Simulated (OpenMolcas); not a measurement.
**Multiconfigurational calculation for La⁺**

La⁺. Computed at this level: state-averaged CASSCF, active space 2 electrons in the shell 5d, basis ANO-RCC-VDZP, X2C scalar Hamiltonian, spin-orbit coupling by RASSI with atomic mean-field integrals (OpenMolcas).

Input file:
```
&GATEWAY
Coord
1

La 0.0 0.0 0.0
Basis=ANO-RCC-VDZP
Group=XYZ
NoMove
AngMom=0.0 0.0 0.0
AMFI
RX2C
&SEWARD
&RASSCF
FileOrb=start.orb
Symmetry=1
Spin=3
nActEl=2 0 0
Inactive=15 12
Ras2=5 0
CIRoot=10 10 1
SDav=10
CIMx=300
Iter=120 100
PrWF=0.3
OrbListing=Nothing
MaxOrb=0
Atom
>>> COPY $Project.JobIph JOB001
&RASSCF
FileOrb=start.orb
Symmetry=1
Spin=1
nActEl=2 0 0
Inactive=15 12
Ras2=5 0
CIRoot=15 15 1
SDav=15
CIMx=300
Iter=120 100
PrWF=0.3
OrbListing=Nothing
MaxOrb=0
Atom
CIOnly
>>> COPY $Project.JobIph JOB002
&RASSI
NrOfJobIphs=2 10 15
1 2 3 4 5 6 7 8 9 10
1 2 3 4 5 6 7 8 9 10 11 12 13 14 15
IphNames
JOB001
JOB002
EJob
SpinOrbit
DIPRint=1.0
SOCoupling=1000.0
Subsets=2
MEES
Property=10
'ANGMOM' 1 'ANGMOM' 2 'ANGMOM' 3 'MLTPL  1' 1 'MLTPL  1' 2 'MLTPL  1' 3
'AMFI' 1 'AMFI' 2 'AMFI' 3 'MLTPL  2' 6
SOProperty=3
'ANGMOM' 1 'ANGMOM' 2 'ANGMOM' 3
```

The file start.orb holds starting orbitals from an earlier step. A driver script formed the levels outside the program, from RASSI's spin-orbit matrix and the active-space energies, averaged over the components of each term or state.

Hardware: 1 CPU thread, shared host.

Run as:
```bash
OMP_NUM_THREADS=1 MOLCAS_MEM=2252 MOLCAS_PROJECT=a pymolcas a.inp > a.log  # once for each step of the input, in one work folder
```

Output (extracts):
```
--- SEWARD ---
Basis set label: LA.ANO-RCC...7S6P4D2F1G.

      Electronic valence basis set:
      ------------------
      Associated Effective Charge  57.000000 au
      Associated Actual Charge     57.000000 au
      Nuclear Model: Point charge

      Shell  nPrim  nBasis  Cartesian Spherical Contaminant
         s      24       7        X
         p      21       6        X
         d      15       4                 X
         f       5       2                 X
         g       3       1                 X
RX2C
                  Relativistic X2C integrals
                  Atomic mean-field integrals
--- RASSCF ---
Wave function specifications:
      -----------------------------

      Number of closed shell electrons          54
      Number of electrons in active shells       2
      Max number of holes in RAS1 space          0
      Max nr of electrons in RAS3 space          0
      Number of inactive orbitals               27
      Number of active orbitals                  5
      Number of secondary orbitals              36
      Spin quantum number                      1.0
      State symmetry                             1
Orbital specifications:
      -----------------------

      Symmetry species                           1   2
                                                ag  au
      Frozen orbitals                            0   0
      Inactive orbitals                         15  12
      Active orbitals                            5   0
      RAS1 orbitals                              0   0
      RAS2 orbitals                              5   0
      RAS3 orbitals                              0   0
      Secondary orbitals                        16  20
      Deleted orbitals                           0   0
      Number of basis functions                 36  32
      Number of CSFs                            10
      Number of root(s) required                10
      Iter CI   SX   CI       RASSCF       Energy    max ROT     max BLB   max BLB  Level Ln srch  Step   QN
          iter iter root      energy       change     param      element    value   shift minimum  type update
 Nr of preliminary CI iterations:   1
      Total energies have been shifted. Add                -8000.00 au
        1   1    5    0  -489.11905718    0.00E+00   1.09E-02   12  18 2  2.88E-02*  0.00   0.00    SX    NO
        2   1    5    0  -489.12050801   -1.45E-03*  7.91E-03   10  23 1 -4.40E-03*  0.00   0.00    SX    NO
        3   1    4    0  -489.12059213   -8.41E-05*  5.84E-04   12  18 2  2.06E-03*  0.00   0.00    SX    NO
        4   1    4    0  -489.12059827   -6.14E-06*  7.47E-04   12  25 1 -4.26E-04*  0.00   0.00    SX    NO
        5   1    4    0  -489.12059884   -5.68E-07*  9.13E-05   12  18 2  2.09E-04*  0.00   0.79    QN   YES
        6   1    3    0  -489.12059892   -7.30E-08*  9.85E-06   10  16 2  1.80E-05   0.00   1.07    QN   YES
        7   1    2    0  -489.12059892   -8.66E-10   1.77E-06   12  15 2 -9.57E-07   0.00   1.06    QN   YES
      Convergence after  7 iterations
        8   1    2    0  -489.12059892   -9.09E-12   1.77E-06   10  16 2 -1.15E-07   0.00   1.06    QN   YES
      Natural orbitals and occupation numbers for root  1
      sym 1:  -0.000000   0.253337   0.746663   0.253337   0.746663
      Natural orbitals and occupation numbers for root  2
      sym 1:   0.000000   0.718793   0.281207   0.281207   0.718793
      Natural orbitals and occupation numbers for root  3
      sym 1:   0.884425   0.115575   0.884425   0.000000   0.115575
::    RASSCF root number  1 Total energy:  -8489.12953871
::    RASSCF root number  2 Total energy:  -8489.12953871
::    RASSCF root number  3 Total energy:  -8489.12953871
::    RASSCF root number  4 Total energy:  -8489.12953871
::    RASSCF root number  5 Total energy:  -8489.12953871
::    RASSCF root number  6 Total energy:  -8489.12953871
::    RASSCF root number  7 Total energy:  -8489.12953871
::    RASSCF root number  8 Total energy:  -8489.09973940
::    RASSCF root number  9 Total energy:  -8489.09973940
::    RASSCF root number 10 Total energy:  -8489.09973940
--- RASSCF ---
Wave function specifications:
      -----------------------------

      Number of closed shell electrons          54
      Number of electrons in active shells       2
      Max number of holes in RAS1 space          0
      Max nr of electrons in RAS3 space          0
      Number of inactive orbitals               27
      Number of active orbitals                  5
      Number of secondary orbitals              36
      Spin quantum number                      0.0
      State symmetry                             1
Orbital specifications:
      -----------------------

      Symmetry species                           1   2
                                                ag  au
      Frozen orbitals                            0   0
      Inactive orbitals                         15  12
      Active orbitals                            5   0
      RAS1 orbitals                              0   0
      RAS2 orbitals                              5   0
      RAS3 orbitals                              0   0
      Secondary orbitals                        16  20
      Deleted orbitals                           0   0
      Number of basis functions                 36  32
      Number of CSFs                            15
      Number of root(s) required                15
      Iter CI   SX   CI       RASSCF       Energy    max ROT     max BLB   max BLB  Level Ln srch  Step   QN
          iter iter root      energy       change     param      element    value   shift minimum  type update
 Nr of preliminary CI iterations:   1
        1   1    0    0 -8489.09073571    0.00E+00   0.00E+00   19  26 1 -2.61E-03*  0.00   0.00    SX    NO
      Natural orbitals and occupation numbers for root  1
      sym 1:   0.571429   0.209285   0.571429   0.562348   0.085511
      Natural orbitals and occupation numbers for root  2
      sym 1:   0.571429   0.571429   0.406301   0.449739   0.001103
      Natural orbitals and occupation numbers for root  3
      sym 1:   0.401873   0.453699   0.001571   0.571429   0.571429
::    RASSCF root number  1 Total energy:  -8489.10394167
::    RASSCF root number  2 Total energy:  -8489.10394167
::    RASSCF root number  3 Total energy:  -8489.10394167
::    RASSCF root number  4 Total energy:  -8489.10394167
::    RASSCF root number  5 Total energy:  -8489.10394167
::    RASSCF root number  6 Total energy:  -8489.09003533
::    RASSCF root number  7 Total energy:  -8489.09003533
::    RASSCF root number  8 Total energy:  -8489.09003533
::    RASSCF root number  9 Total energy:  -8489.09003533
::    RASSCF root number 10 Total energy:  -8489.09003533
::    RASSCF root number 11 Total energy:  -8489.09003533
::    RASSCF root number 12 Total energy:  -8489.09003533
::    RASSCF root number 13 Total energy:  -8489.09003533
::    RASSCF root number 14 Total energy:  -8489.09003533
::    RASSCF root number 15 Total energy:  -8489.03100930
--- RASSI ---
SPIN-FREE ENERGIES:
  (Shifted by EMIN (a.u.) =      -8489.1295387094)

 SF State       Relative EMIN(au)   Rel lowest level(eV)    D:o, cm**(-1)      L_eff

     1             0.0000000000        0.0000000000              0.0000         3.0
     2             0.0000000000        0.0000000000              0.0000         3.0
     3             0.0000000000        0.0000000000              0.0000         3.0
     4             0.0000000000        0.0000000000              0.0000         3.0
     5             0.0000000000        0.0000000000              0.0000         3.0
     6             0.0000000000        0.0000000000              0.0000         3.0
     7             0.0000000000        0.0000000000              0.0000         3.0
    11             0.0255970345        0.6965307920           5617.8997         2.0
    12             0.0255970345        0.6965307920           5617.8997         2.0
    13             0.0255970345        0.6965307920           5617.8997         2.0
    14             0.0255970345        0.6965307920           5617.8997         2.0
    15             0.0255970345        0.6965307920           5617.8997         2.0
    10             0.0297993071        0.8108804540           6540.1919         1.0
     8             0.0297993071        0.8108804540           6540.1919         1.0
     9             0.0297993071        0.8108804540           6540.1919         1.0
    16             0.0395033778        1.0749416704           8669.9893         4.0
    17             0.0395033778        1.0749416704           8669.9893         4.0
    18             0.0395033778        1.0749416704           8669.9893         4.0
    19             0.0395033778        1.0749416704           8669.9893         4.0
    20             0.0395033778        1.0749416704           8669.9893         4.0
    21             0.0395033778        1.0749416704           8669.9893         4.0
    22             0.0395033778        1.0749416704           8669.9893         4.0
    23             0.0395033778        1.0749416704           8669.9893         4.0
    24             0.0395033778        1.0749416704           8669.9893         4.0
    25             0.0985294128        2.6811219073          21624.7065         0.0
     Dipole printing threshold changed to   1.00000000E+00
Eigenvalues of complex Hamiltonian:
   -----------------------------------
  (Shifted by EMIN (a.u.) =      -8489.1295387094)

 SO State       Relative EMIN(au)   Rel lowest level(eV)    D:o, cm**(-1)     J-value

     1            -0.0052444173        0.0000000000              0.0000         1.8
     2            -0.0052444173        0.0000000000              0.0000         1.5
     3            -0.0052444173        0.0000000000              0.0000         1.7
     4            -0.0052444173        0.0000000000              0.0000         1.5
     5            -0.0052444173        0.0000000000              0.0000         1.4
     6            -0.0011981704        0.1101039889            888.0486         2.4
     7            -0.0011981704        0.1101039889            888.0486         2.8
     8            -0.0011981704        0.1101039889            888.0486         2.4
     9            -0.0011981704        0.1101039889            888.0486         1.6
    10            -0.0011981704        0.1101039889            888.0486         2.7
    11            -0.0011981704        0.1101039889            888.0486         2.5
    12            -0.0011981704        0.1101039889            888.0486         2.1
    13             0.0034352997        0.2361871343           1904.9777         3.3
    14             0.0034352997        0.2361871343           1904.9777         3.6
    15             0.0034352997        0.2361871343           1904.9777         2.9
    16             0.0034352997        0.2361871343           1904.9777         3.7
    17             0.0034352997        0.2361871343           1904.9777         3.7
    18             0.0034352997        0.2361871343           1904.9777         2.2
    19             0.0034352997        0.2361871343           1904.9777         3.2
    20             0.0034352997        0.2361871343           1904.9777         3.5
    21             0.0034352997        0.2361871343           1904.9777         2.4
    22             0.0242768010        0.8033132750           6479.1585         1.9
    23             0.0242768010        0.8033132750           6479.1585         1.2
    24             0.0242768010        0.8033132750           6479.1585         1.6
    25             0.0242768010        0.8033132750           6479.1585         1.5
    26             0.0242768010        0.8033132750           6479.1585         1.5
    27             0.0269218066        0.8752875435           7059.6701         0.0
    28             0.0286011367        0.9209844430           7428.2405         0.6
    29             0.0286011367        0.9209844430           7428.2405         1.0
    30             0.0286011367        0.9209844430           7428.2405         0.6
    31             0.0327694467        1.0344099378           8343.0788         1.0
    32             0.0327694467        1.0344099378           8343.0788         2.0
    33             0.0327694467        1.0344099378           8343.0788         1.8
    34             0.0327694467        1.0344099378           8343.0788         1.0
    35             0.0327694467        1.0344099378           8343.0788         1.8
    36             0.0396625892        1.2219818991           9855.9487         3.2
    37             0.0396625892        1.2219818991           9855.9487         3.7
    38             0.0396625892        1.2219818991           9855.9487         3.3
    39             0.0396625892        1.2219818991           9855.9487         2.7
    40             0.0396625892        1.2219818991           9855.9487         3.1
    41             0.0396625892        1.2219818991           9855.9487         3.0
Weights of the five most important spin-orbit-free states for each spin-orbit state.

 SO State  Total energy (au)           Spin-free states, spin, and weights
 -------------------------------------------------------------------------------------------------------
    1        -0.005244       7 1.0  0.2897    6 1.0  0.2757    4 1.0  0.2676    1 1.0  0.0529    5 1.0  0.0478
    2        -0.005244       4 1.0  0.2197    5 1.0  0.1658    3 1.0  0.1486    7 1.0  0.1329    2 1.0  0.1222
    3        -0.005244       1 1.0  0.2382    5 1.0  0.2257    3 1.0  0.1444    4 1.0  0.1356    2 1.0  0.1019
    4        -0.005244       3 1.0  0.2175    2 1.0  0.2174    6 1.0  0.2160    7 1.0  0.1863    1 1.0  0.0667
    5        -0.005244       2 1.0  0.2297    1 1.0  0.2285    5 1.0  0.2031    3 1.0  0.1744    4 1.0  0.0605
    6        -0.001198       7 1.0  0.3102    4 1.0  0.2376    1 1.0  0.1350    3 1.0  0.1069    6 1.0  0.0809
    7        -0.001198       6 1.0  0.6289    3 1.0  0.1751    7 1.0  0.1157    4 1.0  0.0375    2 1.0  0.0211
    8        -0.001198       5 1.0  0.4124    2 1.0  0.2289    3 1.0  0.1425    7 1.0  0.0877    4 1.0  0.0518
    9        -0.001198       2 1.0  0.3091    3 1.0  0.2480    1 1.0  0.1361    5 1.0  0.1261    4 1.0  0.0965
   10        -0.001198       4 1.0  0.3509    7 1.0  0.1601    5 1.0  0.1140    2 1.0  0.0989    3 1.0  0.0939
   11        -0.001198       1 1.0  0.2795    7 1.0  0.2207    5 1.0  0.1464    6 1.0  0.1209    3 1.0  0.1054
   12        -0.001198       1 1.0  0.2993    2 1.0  0.2231    4 1.0  0.1471    3 1.0  0.1282    5 1.0  0.1274
```

Spin-orbit levels, grouped by J and assigned:

```csv
Configuration,Level,E (cm⁻¹),LS purity (%),Landé g
5d²,³F₂,0,99,0.671
5d²,³F₃,888,100,1.084
5d²,³F₄,"1,905",100,1.249
5d²,¹D₂,"6,479",78,1.100
5d²,³P₀,"7,060",99,–
5d²,³P₁,"7,428",100,1.501
5d²,³P₂,"8,343",79,1.396
5d²,¹G₄,"9,856",100,1.001
5d²,¹S₀,"22,880",99,–
```

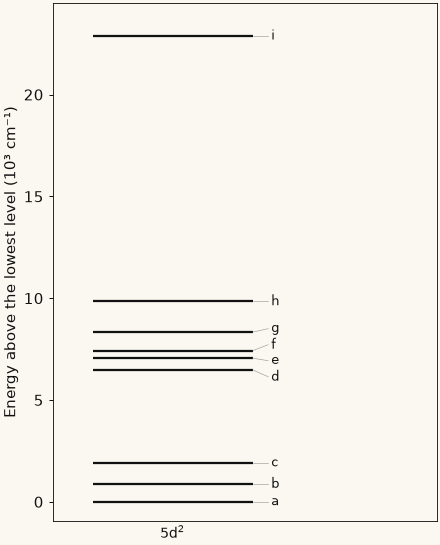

Fig. 1: The lowest computed levels of La⁺, 9 of them lettered. a: 5d² ³F₂ at 0; b: 5d² ³F₃ at 888 cm⁻¹; c: 5d² ³F₄ at 1,900 cm⁻¹; d: 5d² ¹D₂ at 6,480 cm⁻¹; e: 5d² ³P₀ at 7,060 cm⁻¹; f: 5d² ³P₁ at 7,430 cm⁻¹; g: 5d² ³P₂ at 8,340 cm⁻¹; h: 5d² ¹G₄ at 9,860 cm⁻¹; i: 5d² ¹S₀ at 22,900 cm⁻¹.

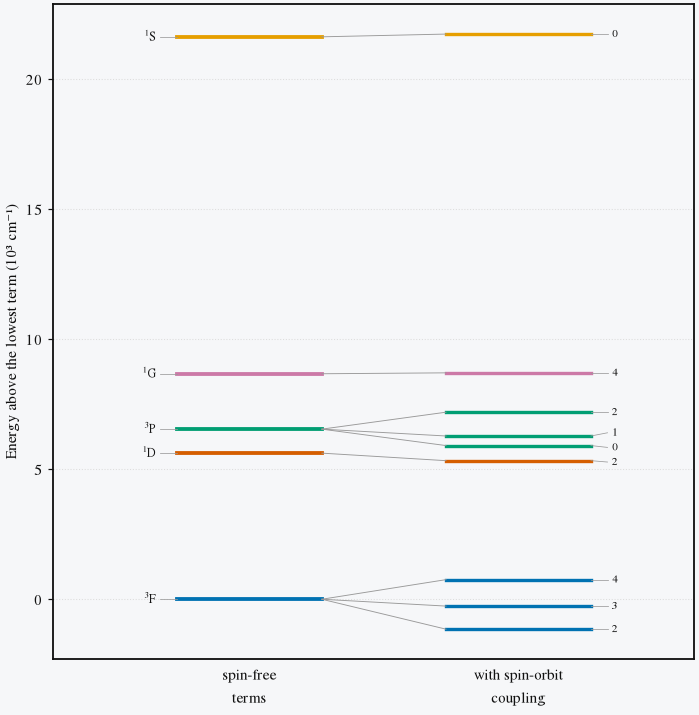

Fig. 2: Terms of La⁺ without and with spin-orbit coupling; numbers at the right are J. ³F (at 0) splits over 1,900 cm⁻¹ into J = 2, 3, 4 from the bottom up (normal); ¹D (at 5,620 cm⁻¹) gives the one level J = 2; ³P (at 6,540 cm⁻¹) splits over 1,280 cm⁻¹ into J = 0, 1, 2 from the bottom up (normal); ¹G (at 8,670 cm⁻¹) gives the one level J = 4; ¹S (at 21,600 cm⁻¹) gives the one level J = 0. The ground level lies 1,150 cm⁻¹ below the lowest term.

Key numbers:

```
                                 quantity                                value
                                  outcome                            converged
                             lowest level                              5d² ³F₂
                      first excited level  5d² ³F₃, 888 cm⁻¹ (measured: 1,016)
      energy of the lowest spin-free term                  −8489.12954 hartree
    energy of the lowest spin-orbit level                  −8489.13478 hartree
largest spread among components of a term                             0.0 cm⁻¹
                                wall time                                4.6 s
```

Notes:

Against measured levels the run misses widely: 5d2 3P J = 0 comes out at 7,060 cm⁻¹ where 5,250 cm⁻¹ is measured. Without dynamic correlation the splittings between terms come out too large, often by 20 to 50 %. Limits: only configurations of the active space are included.
